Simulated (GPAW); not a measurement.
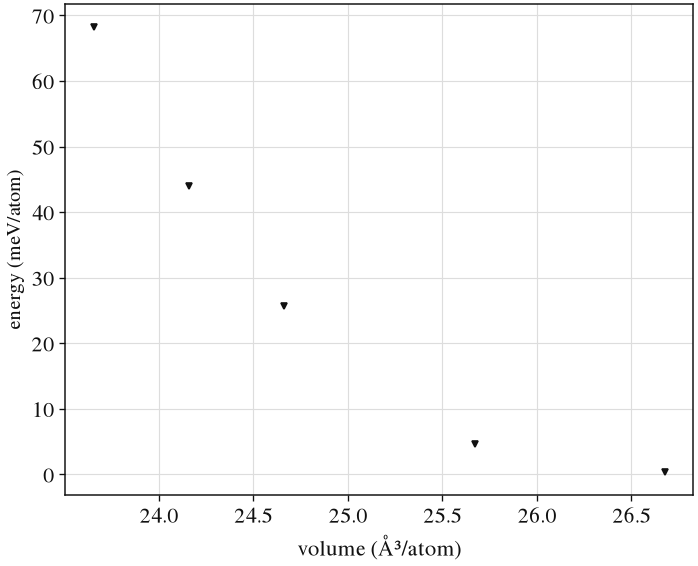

The plot gives the computed energy against volume for InP, space group F-43m (No. 216).

Structure:
```
In P
1.0
     0.00000    2.93050    2.93050
     2.93050    0.00000    2.93050
     2.93050    2.93050    0.00000
In P
1 1
Cartesian
  0.0000 0.0000 0.0000
  1.4652 1.4652 1.4652
```

Computed with GPAW 26.7.0: PAW DFT in plane waves, on a grid or in atomic orbitals, no spin polarisation; energies at scaled volumes of the given cell, shape and fractions fixed, counted from the fit's minimum, third-order Birch-Murnaghan fit. Level: PBE.

- k mesh: 6×6×6
- occupations: Fermi–Dirac
- smearing width: 0.05 eV
- potentials: GPAW PAW data sets (gpaw data 1.2.1)
- program settings: basis fd

The points at volume 25.17 Å³/atom and 26.17 Å³/atom are left out of the plot. What values does the calculation give there?

| volume (Å³/atom) | energy (meV/atom) |
| --- | --- |
| 25.17 | 12.74 |
| 26.17 | 0.61 |

Limits of the calculation: grid eggbox errors.

Time and hardware: the PBE equation of state behind this (2 atoms in its input) took 2.2 min on one thread of Arm Neoverse V1. The host was shared with other jobs.
